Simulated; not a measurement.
# GdNiSn (Pnma): melt, quench and glass, part 4 of 4

Aim: pack the atoms of GdNiSn (Pnma) at random at 1.08 times the crystal's volume, melt them at 2760 K, quench, and relax to a glass.

DFT PBE, scalar-relativistic, plane waves, PAW.

### 16 The glass on a finer mesh

File input.yaml:

```yaml
crystal:
  lattice:
    - [7.393230075, 0.0, 0.0]
    - [0.0, 7.393230075, 0.0]
    - [0.0, 0.0, 7.393230075]
  atoms:
    - { symbol: Gd, position: [0.2829247327, 0.9267103132, 0.321693766], spin: 7.58 }
    - { symbol: Gd, position: [0.7860452181, 0.9535485364, 0.7988302251], spin: 7.61 }
    - { symbol: Gd, position: [0.7723137813, 0.9153259859, 0.3416312626], spin: 7.59 }
    - { symbol: Gd, position: [0.7922996837, 0.4318588076, 0.4424164579], spin: 7.57 }
    - { symbol: Gd, position: [0.2148849043, -0.0442221729, 0.8379427178], spin: 7.59 }
    - { symbol: Gd, position: [0.0819572841, 0.4813013851, 0.799580636], spin: 7.54 }
    - { symbol: Ni, position: [0.4010511116, 0.6830444146, -0.0093904154] }
    - { symbol: Ni, position: [0.2597651721, 0.4084623016, 1.0874502316] }
    - { symbol: Ni, position: [0.4987024206, 0.5995421108, 0.2901060928] }
    - { symbol: Ni, position: [0.0581757793, 0.7075130918, 0.1280271803] }
    - { symbol: Ni, position: [0.0256921601, 0.7847683041, 0.5572587398] }
    - { symbol: Ni, position: [0.0440031919, 0.1557581846, 0.5372798474] }
    - { symbol: Sn, position: [0.7361604997, 0.5997866806, 0.0314532329] }
    - { symbol: Sn, position: [0.4769962078, 0.220087246, 0.6266506861] }
    - { symbol: Sn, position: [0.9883055362, 0.1988465783, 0.1208494792] }
    - { symbol: Sn, position: [0.5432116887, 0.2271086347, 1.0718893204] }
    - { symbol: Sn, position: [0.1835611212, 0.5046443214, 0.3976101488] }
    - { symbol: Sn, position: [0.487374025, 0.6655667402, 0.6471732281] }
basis:
  ecutwfc: 420
kpoints:
  mp_grid: { grid: [2, 2, 2] }
hamiltonian:
  xc: pbe
scf:
  occupations: { method: gaussian, width: 0.05 }
  lower_state_search: "off"
  n_extra_bands: 126
output:
  forces: true
  stress: true
  eigenvalues: true
  populations: true
  dos: { projected: true, de: 0.05 }
  bader: true
  write_density: true
  write_potential: true
  elf: true
  volumetric_format: npy
magnetization:
  spin_polarized: true
checkpoint:
  read: start.run
  write: ck
  compress: false
  write_wavefunctions: false
  write_every: 100000
```

The run starts from a saved state of the same cell, the folder start.run.

Command:

```sh
$ dft run input.yaml --threads 8 --pin off --max-ram 14336MiB --backend cpu --events-out ev --progress --plain --runs-dir out
```

Standard output:

```text
[... 1 line left out ...]
Warning: RAYON_NUM_THREADS=8 ignored (pool sized by the plan → 8); use --threads N
Gd: projections on atomic orbitals take those of the free atom [Kr 4d10] 4f7 5s2 5p6 5d1 6s2, of charge +0.00 (hamiltonian.pseudopotentials.projection_atoms); the dataset's partial waves leave at most 2.5e-4 of an orbital's norm unspanned inside its sphere
scf.n_extra_bands = 126 over 150 filled bands (N_el = 300.0): the run solves 276 bands
Engine: dft, aarch64-unknown-linux-gnu
Pseudopotentials: kind: paw
Pseudopotential: Gd, paw, valence charge 18, recommended cutoff 420 eV (normal), Gd.paw
Pseudopotential: Ni, paw, valence charge 18, recommended cutoff 420 eV (normal), Ni.paw
Pseudopotential: Sn, paw, valence charge 14, recommended cutoff 420 eV (normal), Sn.paw
Functional definition: PBE
  parameter kappa = 0.804
  parameter beta = 0.06672455060314922
  exchange = pbe_x(kappa = kappa, mu = beta*pi^2/3)
  correlation = pbe_c(beta = beta)
Crystal: 18 atoms, lattice volume = 404.113 Å³
Basis set: ecut = 420 eV, 7881 PW (Γ), exchange–correlation on 100×100×100 points (8 copies of the dense FFT grid, shifted against one another)
Bands: 276, of which v1, the nominal top of the filled ones, is band 150 counted from 1 (149 counted from 0)
Symmetry: 1 space group operations
Space group: P1 (ITA 1), of the structure as read, at distance tolerance 7.4e-5 Å
Magnetic group: BNS 1.1 (UNI 1), of the structure as read, at distance tolerance 7.4e-5 Å
k-points: 8
Non-local potential: Gd, projectors of the file, l = 0: 3, l = 1: 2, l = 2: 2, l = 3: 3
Non-local potential: Ni, projectors of the file, l = 0: 3, l = 1: 2, l = 2: 3, l = 3: 1
Non-local potential: Sn, projectors of the file, l = 0: 2, l = 1: 2, l = 2: 2, l = 3: 2
PAW form: soft (Blöchl's): semilocal exchange-correlation on the pseudo side does not see the compensation charge
PAW one-centre angular grid: Gd, 590 points (default); XC on 64 Gauss nodes
PAW one-centre angular grid: Ni, 590 points (default); XC on 64 Gauss nodes
PAW one-centre angular grid: Sn, 590 points (default); XC on 64 Gauss nodes
Initial density: read from a saved state, or passed on in memory by an earlier SCF of this step, an earlier step, the calling program or the single point that the run made first
Stability of the state it starts from, as read at its close in the collinear treatment: not read negative (Ritz values of 1 − χ₀K, real part plus size of imaginary part, from 1.1 to 1.3, by its mixing steps under no symmetry); its run was given moments
Starting moments: Σ|m| = 45.48 μB on 6 of 18 sites; this step starts from the density that it was given
Initial wavefunctions: pseudopotential atomic-orbital guess
Functional: x = pbe(κ = 0.804, μ = 0.2195149727645171), c = pbe(β = 0.06672455060314922)
iter 1 solved again at ethr=5.60e-4 eV; its pass at ethr=3.10e-3 eV (dr2=1.68e0 eV) is discarded
SCF iter   1: F=—  HF=-127183.156781 eV  |F-HF|=—  |Δ(HF+E_count)|=         —  Δρ=8.63e-3 (↑7.41e-3 ↓8.63e-3)  dr2=1.69e0  dr2_m=2.44e-2  M=42.381 μB ∫|m|=43.003 μB  β_m=0.30  ethr=5.60e-4  ⟨swp⟩=10.6  Hψ=25767  notcnv=0  defer=8
preconditioner: auto → Kerker (q_TF=auto, 2.596 Å⁻¹)  [metal: Δε(μ)=0.029 eV  Ē_g=17.848 eV  σ=0.050 eV  W_gap=0.32  n_scr=122 (ndim 8)  ℏωp=28.6 eV  f_vac=0.001  D(μ)=13.31/eV (n_scr^D=92)]
spin=Collinear: Kerker preconditioning applied to the charge; magnetization (m = ρ↑ − ρ↓) channel mixes plain (no charge-response kernel on spin).
SCF iter   2: F=—  HF=-127183.090863 eV  |F-HF|=—  |Δ(HF+E_count)|=   6.59e-2  Δρ=8.79e-3 (↑8.79e-3 ↓7.23e-3)  dr2=1.06e0  dr2_m=1.15e-2  M=42.586 μB ∫|m|=43.180 μB  β_m=0.28  ethr=5.60e-4  ⟨swp⟩=2.1  Hψ=5574  notcnv=0  defer=1474
SCF iter   3: F=—  HF=-127183.036857 eV  |F-HF|=—  |Δ(HF+E_count)|=   5.40e-2  Δρ=5.79e-3 (↑4.89e-3 ↓5.79e-3)  dr2=8.61e-1  dr2_m=8.80e-3  M=42.521 μB ∫|m|=43.121 μB  β_m=0.16  ethr=3.52e-4  ⟨swp⟩=2.5  Hψ=4098  notcnv=0  defer=1476
SCF iter   4: F=—  HF=-127182.974860 eV  |F-HF|=—  |Δ(HF+E_count)|=   6.20e-2  Δρ=3.13e-3 (↑3.13e-3 ↓2.99e-3)  dr2=2.80e-1  dr2_m=3.73e-3  M=42.620 μB ∫|m|=43.185 μB  β_m=0.22  ethr=2.87e-4  ⟨swp⟩=2.0  Hψ=4154  notcnv=0  defer=1535
SCF iter   5: F=—  HF=-127182.938879 eV  |F-HF|=—  |Δ(HF+E_count)|=   3.60e-2  Δρ=1.89e-3 (↑1.89e-3 ↓1.75e-3)  dr2=6.73e-2  dr2_m=8.61e-4  M=42.710 μB ∫|m|=43.257 μB  β_m=0.24  ethr=9.33e-5  ⟨swp⟩=2.0  Hψ=4650  notcnv=0  defer=1552
SCF iter   6: F=—  HF=-127182.933217 eV  |F-HF|=—  |Δ(HF+E_count)|=   5.66e-3  Δρ=1.28e-3 (↑1.24e-3 ↓1.28e-3)  dr2=2.03e-2  dr2_m=5.71e-4  M=42.743 μB ∫|m|=43.281 μB  β_m=0.32  ethr=2.24e-5  ⟨swp⟩=2.0  Hψ=3592  notcnv=0  defer=1552
SCF iter   7: F=—  HF=-127182.932542 eV  |F-HF|=—  |Δ(HF+E_count)|=   6.74e-4  Δρ=1.86e-3 (↑1.86e-3 ↓1.56e-3)  dr2=4.57e-2  dr2_m=2.84e-4  M=42.769 μB ∫|m|=43.304 μB  β_m=0.25  ethr=6.78e-6  ⟨swp⟩=2.4  Hψ=4935  notcnv=0  defer=1552
SCF iter   8: F=—  HF=-127182.930301 eV  |F-HF|=—  |Δ(HF+E_count)|=   2.24e-3  Δρ=3.70e-4 (↑3.60e-4 ↓3.70e-4)  dr2=2.22e-3  dr2_m=8.48e-5  M=42.773 μB ∫|m|=43.305 μB  β_m=0.39  ethr=6.78e-6  ⟨swp⟩=2.0  Hψ=3374  notcnv=0  defer=1552
SCF iter   9: F=—  HF=-127182.930404 eV  |F-HF|=—  |Δ(HF+E_count)|=   1.04e-4  Δρ=5.84e-4 (↑5.50e-4 ↓5.84e-4)  dr2=4.45e-3  dr2_m=3.26e-5  M=42.774 μB ∫|m|=43.305 μB  β_m=0.34  ethr=7.40e-7  ⟨swp⟩=2.0  Hψ=3639  notcnv=0  defer=1552
[... 3 lines left out ...]
SCF iter  13: F=—  HF=-127182.930218 eV  |F-HF|=—  |Δ(HF+E_count)|=   6.23e-5  Δρ=8.58e-5 (↑7.31e-5 ↓8.58e-5)  dr2=9.26e-5  dr2_m=3.96e-6  M=42.771 μB ∫|m|=43.303 μB  β_m=0.38  ethr=1.03e-7  ⟨swp⟩=2.0  Hψ=5040  notcnv=0  defer=1552
SCF iter  14: F=—  HF=-127182.929317 eV  |F-HF|=—  |Δ(HF+E_count)|=   9.01e-4  Δρ=5.25e-5 (↑4.62e-5 ↓5.25e-5)  dr2=3.54e-5  dr2_m=4.51e-7  M=42.770 μB ∫|m|=43.303 μB  β_m=0.46  ethr=3.09e-8  ⟨swp⟩=1.4  Hψ=4077  notcnv=0  defer=1574
SCF iter  15: F=—  HF=-127182.929320 eV  |F-HF|=—  |Δ(HF+E_count)|=   2.86e-6  Δρ=7.60e-5 (↑7.60e-5 ↓6.98e-5)  dr2=7.45e-5  dr2_m=3.67e-7  M=42.770 μB ∫|m|=43.303 μB  β_m=0.35  ethr=1.18e-8  ⟨swp⟩=2.0  Hψ=3471  notcnv=0  defer=1574
SCF iter  16: F=—  HF=-127182.929317 eV  |F-HF|=—  |Δ(HF+E_count)|=   3.47e-6  Δρ=2.56e-5 (↑1.92e-5 ↓2.56e-5)  dr2=8.92e-6  dr2_m=2.04e-7  M=42.770 μB ∫|m|=43.303 μB  β_m=0.43  ethr=1.18e-8  ⟨swp⟩=2.0  Hψ=3455  notcnv=0  defer=1574
SCF iter  17: F=—  HF=-127182.929318 eV  |F-HF|=—  |Δ(HF+E_count)|=   6.93e-7  Δρ=3.84e-5 (↑3.84e-5 ↓3.10e-5)  dr2=1.75e-5  dr2_m=1.71e-7  M=42.770 μB ∫|m|=43.304 μB  β_m=0.43  ethr=2.97e-9  ⟨swp⟩=2.0  Hψ=3589  notcnv=0  defer=1574
SCF iter  18: F=—  HF=-127182.929317 eV  |F-HF|=—  |Δ(HF+E_count)|=   6.54e-7  Δρ=1.73e-5 (↑1.16e-5 ↓1.73e-5)  dr2=3.66e-6  dr2_m=1.02e-7  M=42.770 μB ∫|m|=43.303 μB  β_m=0.44  ethr=2.97e-9  ⟨swp⟩=2.0  Hψ=3691  notcnv=0  defer=1574
SCF iter  19: F=—  HF=-127182.929317 eV  |F-HF|=—  |Δ(HF+E_count)|=   2.55e-7  Δρ=2.15e-5 (↑2.13e-5 ↓2.15e-5)  dr2=6.80e-6  dr2_m=6.18e-8  M=42.770 μB ∫|m|=43.303 μB  β_m=0.33  ethr=1.22e-9  ⟨swp⟩=2.0  Hψ=3919  notcnv=0  defer=1574
SCF iter  20: F=—  HF=-127182.929317 eV  |F-HF|=—  |Δ(HF+E_count)|=   2.98e-7  Δρ=9.22e-6 (↑9.22e-6 ↓8.90e-6)  dr2=1.18e-6  dr2_m=3.41e-8  M=42.770 μB ∫|m|=43.303 μB  β_m=0.28  ethr=1.22e-9  ⟨swp⟩=2.0  Hψ=3467  notcnv=0  defer=1574
SCF iter  21: F=—  HF=-127182.929317 eV  |F-HF|=—  |Δ(HF+E_count)|=   6.17e-8  Δρ=4.57e-6 (↑4.57e-6 ↓3.26e-6)  dr2=1.69e-7  dr2_m=2.17e-8  M=42.769 μB ∫|m|=43.303 μB  β_m=0.33  ethr=3.92e-10  ⟨swp⟩=2.0  Hψ=3310  notcnv=0  defer=1574
SCF iter  22: F=-127182.929317 eV  HF=-127182.929317 eV  |F-HF|=6.80e-8  |Δ(HF+E_count)|=   1.26e-8  Δρ=3.79e-6 (↑2.80e-6 ↓3.79e-6)  dr2=9.31e-8  dr2_m=1.32e-8  M=42.769 μB ∫|m|=43.303 μB  ethr=3.33e-11  ⟨swp⟩=16.1  Hψ=35160  notcnv=0
SCF 1 converged in 22 iterations: F = -127182.929317 eV  dr2 = 9.31e-8
SCF converged after 22 iterations
Magnetization: 42.7694 μB (171.3847 up, 128.6153 down)
Absolute magnetization: 43.3240 μB (∫|ρ↑−ρ↓|, with the PAW one-centre terms)
Spin contamination: 0.1987 ħ² per cell (⟨S²⟩ above its minimum at these occupations)
Per-site moments (μB) at R_I (Å): [(6.915395544627592, 1.1249504629847893), (6.9390685442807305, 1.1583839220614438), (6.910244130234749, 1.0899925617892823), (6.915791913090555, 1.130925470664122), (6.914464792928642, 1.1094756041090468), (6.8798990434555, 1.0555251945592965), (-0.0061753750442158474, 0.9869710947665271), (0.02761345322210585, 0.9869710947665271), (0.02357280803082889, 0.9938798110035113), (-0.011763077527622444, 1.0766173273171395), (-0.038404675526920166, 1.0899925617892823), (-0.02456284200579422, 1.1344253280361047), (-0.004327917395255454, 1.060396710467598), (-0.013561313486731492, 1.28741629840153), (-0.010570835949973585, 1.0509089723053309), (-0.003261858504668315, 1.0273179302368616), (-0.004204154393599594, 1.0172372656836797), (-0.014807965810117282, 1.0812735153977084)]
Free energy (F): -127182.929317 eV
Harris-Foulkes:  -127182.929317 eV  (|F-HF|=6.80e-8)
Internal energy: -127182.913586 eV  (E = F + TS)
E sigma→0 (E₀):  -127182.921451 eV
Entropy (-TS):   -0.015731 eV (-0.874 meV/atom)
Fermi energy:    13.263814 eV
--- Per-component energies (eV) ---
  E_band       = -2538.740031
  E_kinetic    = 5251.250435
  E_local      = -47132.733477  (includes V_loc(G=0)·N_el)
  E_nonlocal   = 5387.969328
  E_hartree    = 21338.542266
  E_xc         = -4202.067675
  E_vxc        = -2748.801603  (∫ρ·V_xc dr)
  E_paw        = -73330.727212  (= ΣΔE_a)
  E_vpaw       = -5973.476171  (= ΣTr[D̂ρ^β])
  E_aug_tail   = 0.003198  (compensation charges beyond the density's cutoff)
  E_ewald      = -34495.150448
  E_smearing   = -0.015731  (= −TS)
  E_closure    = 0.000000  (closes the sum)
  Σ components = -127182.929317   (vs F -127182.929317, Δ=0.00e0)
--- Forces (eV/Å), atoms counted from 1 ---
  atom   1  Gd     0.36476662     0.42782135     0.19938966
  atom   2  Gd    -0.49911877     0.32119594     0.18181800
  atom   3  Gd    -0.47475127     0.00449205    -0.23041874
  atom   4  Gd    -0.77891933    -0.19540033    -0.13090518
  atom   5  Gd     0.72382389     0.40482783     0.26992523
  atom   6  Gd     0.19864029    -0.02332638     0.24446960
  atom   7  Ni    -0.21188517     0.11797193    -0.19226882
  atom   8  Ni     0.17999448    -0.20035654     0.21893162
  atom   9  Ni    -0.11026218    -0.00956185    -0.13219362
  atom  10  Ni     0.03486177    -0.00626888    -0.18660067
  atom  11  Ni     0.07052232    -0.04461415    -0.11300654
  atom  12  Ni     0.27695417    -0.06386245    -0.25389556
  atom  13  Sn     0.11415302    -0.18545489     0.07477559
  atom  14  Sn    -0.27278801    -0.01700451     0.07852594
  atom  15  Sn    -0.08554447    -0.12675245     0.07597669
  atom  16  Sn     0.09829727    -0.34636736     0.04370867
  atom  17  Sn     0.45658530    -0.14857560    -0.05000008
  atom  18  Sn    -0.08536278     0.09118972    -0.09819311
  max |Σ_I F_I| component: 4.66e-5 eV/Å
--- Stress (GPa, compression-positive) ---
        2.134689       0.224938      -0.236925
        0.224937      -2.121653      -0.963076
       -0.236924      -0.963077       1.542834
  P = ⅓ Tr σ = 0.5186 GPa (5.186 kbar)
--- Band table (eV; the first three rows and the last of 16) ---
[... 4 lines left out ...]
--- Löwdin populations: 18 sites ---
  site symbol       q [e]    m [muB]
     0     Gd     17.9319     7.1425
     1     Gd     17.8533     7.1652
     2     Gd     17.8990     7.1867
     3     Gd     17.9242     7.1614
     4     Gd     17.9721     7.1576
     5     Gd     17.9723     7.1628
     6     Ni     17.6789    -0.0096
     7     Ni     17.6284     0.0253
     8     Ni     17.6297     0.0224
     9     Ni     17.6127    -0.0218
    10     Ni     17.6644    -0.0586
    11     Ni     17.6674    -0.0423
    12     Sn     14.2643    -0.0103
    13     Sn     14.2264    -0.0288
    14     Sn     14.2322    -0.0280
    15     Sn     14.2201    -0.0024
    16     Sn     14.1611    -0.0152
    17     Sn     14.1996    -0.0486
  spilling = 0.004206 (of n_electrons = 300.000000)
--- Bader charges: 18 sites ---
  site symbol  charge [e]  shift [e]    m [muB]
     0     Gd      1.2481     0.0000     7.0633
     1     Gd      1.2108     0.0000     7.0807
     2     Gd      1.2345     0.0002     7.0913
     3     Gd      1.2187     0.0000     7.0654
     4     Gd      1.1935     0.0001     7.0715
     5     Gd      1.2439     0.0004     7.0704
     6     Ni     -0.5390     0.0011     0.0138
     7     Ni     -0.4902     0.0019     0.0329
     8     Ni     -0.6398     0.0014     0.0500
     9     Ni     -0.7254     0.0008     0.0182
    10     Ni     -1.1134     0.0005     0.0599
    11     Ni     -0.9358     0.0000     0.0362
    12     Sn     -0.4002     0.0016     0.0287
    13     Sn     -0.7894     0.0000     0.0202
    14     Sn     -0.7271     0.0006     0.0222
    15     Sn     -0.4163     0.0005     0.0324
    16     Sn     -0.0677     0.0017     0.0133
    17     Sn     -0.5053     0.0008    -0.0009
  estimated error of the sums over rays = 8.2e-4 e
```

It took 99 s on 8 threads of Arm Neoverse N1, shared host; peak memory 3.9 GiB.

Read off: volume 22.451 Å³/atom, pressure 0.52 GPa, no gap, spin moments in the atoms' spheres Gd 6.92, 6.94, 6.91, 6.88 μB.

Counts of states by energy window, in eV from the Fermi level:

```tsv
from	to	up	down	Gd 4f	Ni 3d	Gd 5d	Sn 5p	Sn 5s
-7	-6	2.00	2.09	0.03	0.14	0.54	0.40	2.62
-6	-5	0.12	0.01	0.02	0.00	0.01	0.04	0.01
-5	-4	44.21	1.88	41.50	0.51	0.63	1.68	0.24
-4	-3	4.08	3.80	0.22	1.82	1.15	2.95	0.25
-3	-2	12.22	12.20	0.21	15.24	3.26	3.73	0.24
-2	-1	17.86	18.20	0.35	27.53	3.42	2.92	0.28
-1	0	8.51	8.34	0.50	8.00	3.43	3.34	0.35
0	1	5.91	41.69	36.34	2.45	4.67	2.25	0.33
1	2	7.39	9.92	4.03	1.53	7.58	2.15	0.44
2	3	6.95	6.59	0.31	0.87	7.94	2.06	0.47
3	4	5.75	6.52	0.14	0.53	7.24	1.80	0.49
4	5	6.17	5.56	0.06	0.32	6.13	2.18	0.47
5	6	5.80	6.31	0.04	0.20	4.99	2.52	0.40
```

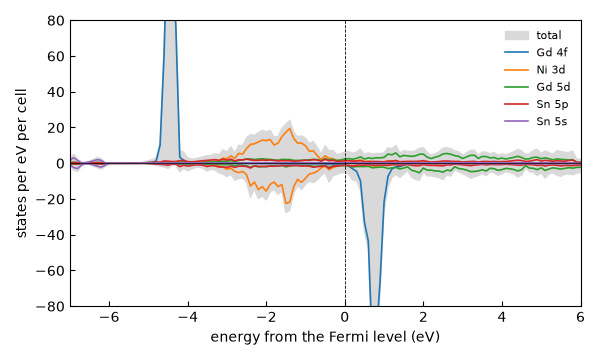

Total and projected density of states, spin up above the axis and spin down below, in bins of 0.1 eV; the range shown is -7 to 6 eV. The tallest peak, 143 states per eV at -4.5 eV, runs off the scale.

The projection uses the shells of the potentials' files: it has no valence p orbitals on Ni, so such weight is missing from the shares.

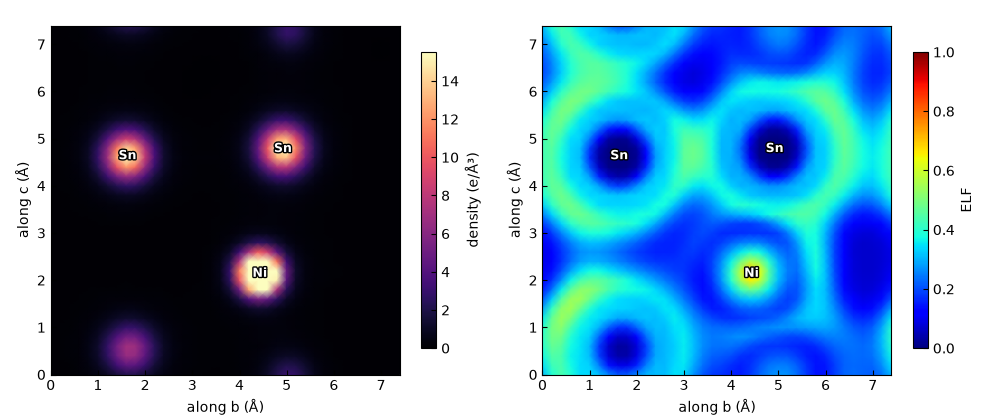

Density (left) and ELF (right) in a lattice plane of the grid's cell (edges 7.39 and 7.39 Å, at 0.487 of the third edge), which holds Ni and Sn. Only atoms in the plane are labelled; the density scale stops at 15.52 e/Å³. Both are smooth fields of the valence electrons: close to the nuclei they are not physical.

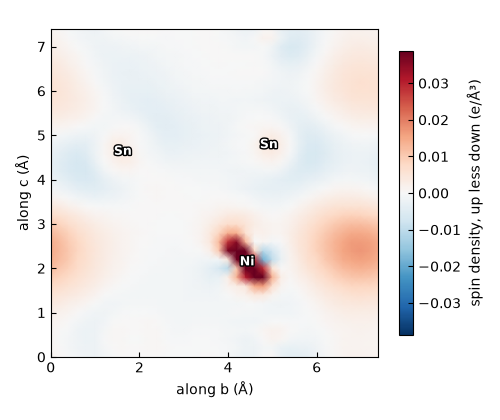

Spin density in a lattice plane of the grid's cell (edges 7.39 and 7.39 Å, at 0.487 of the third edge), which holds Ni and Sn.

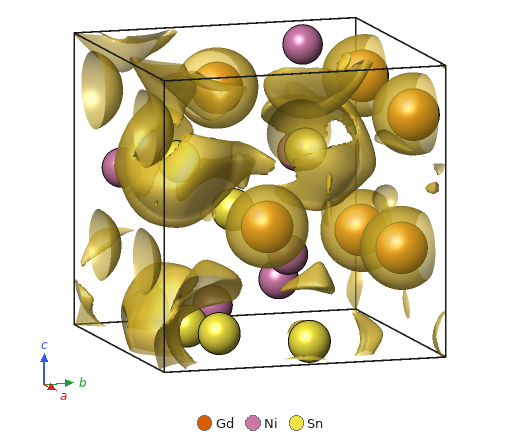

Surface of ELF = 0.45, drawn in one cell.

Outside the cores ELF peaks at 0.60 beside Sn, off the lines to its neighbours, 1.5 Å from Sn; 0.51 between the atoms, 1.5 Å from Sn; 0.49 beside Ni, off the lines to its neighbours, 1.5 Å from Ni.

### 17 Results

This closing draws on all 4 parts.

```
                                quantity                                     value
                          liquid: length                         153 steps of 3 fs
liquid: temperature, first and last step                           2607 and 2881 K
        liquid: temperature, second half          mean 2734 K, from 2002 to 3421 K
   liquid: potential energy, second half  +267 meV/atom from this run's first step
                          quench: length                         127 steps of 3 fs
quench: temperature, first and last step                            2607 and 474 K
        quench: temperature, second half           mean 1039 K, from 455 to 1868 K
   quench: potential energy, second half  -142 meV/atom from this run's first step
                      glass over crystal                             +327 meV/atom
            volume of glass over crystal                                     1.069
      gap on the mesh, glass and crystal                none (metal), none (metal)
```

**Reading.** Liquid: Against a set 2760 K the second half averages 2734 K with a spread of 343 K (in equilibrium 18 atoms would scatter by about 531 K, over a far longer run). Over the second half Ni atoms stand 0.7 Å (root mean square) from where they began, and the farthest move is 1.3 Å. No element travels much more than 1 Å, so the liquid hasn't yet diffused. Quench: The set-point goes from 2760 to 300 K in 381 fs, and the last tenth of the run averages 520 K. Such a rate, of order 10^16 K/s, is far beyond any furnace or quench, and the atoms lag the set-point. Over the second half Ni atoms stand 0.6 Å (root mean square) from where they began, and the farthest move is 1.1 Å. The glass lies 327 meV/atom above the crystal at +6.9 % in volume. It was relaxed at the zone centre and read on a 2×2×2 mesh, where it is no exact minimum (largest force component 0.78 eV/Å), and it is one small sample. The runs last under a picosecond at the zone centre alone, so the structures keep a memory of the random packing. No Hubbard term acts on the 4f shell of Gd, so its valence, moment and levels hold for this functional alone. The electronic state reached may lie above the lowest one, which would shift these energies. Spin–orbit coupling is left out.
